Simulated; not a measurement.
# Structure of CsPbF₃

CsPbF₃ (space group Pm3̄m, No. 221), with a = 4.729 Å. This is the relaxed structure, by LDA.

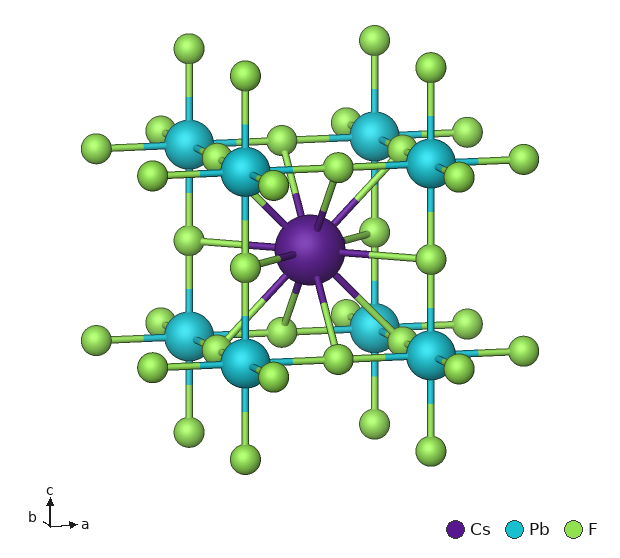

Atoms beyond the cell are drawn where they complete the neighbours of those inside.

**How many F atoms surround each Cs, and how are they arranged?** Twelve F, at the corners of a regular cuboctahedron, 3.34 Å away.

**How many F atoms surround each Pb, and how are they arranged?** Six F, at the corners of a regular octahedron, 2.36 Å away.

Measured cost: 12 s on 3 threads of Intel Xeon at 2.30GHz, shared host (cell relaxation, LDA, CsPbF3, 5 atoms, k-mesh 6×6×6, cutoff 420 eV).
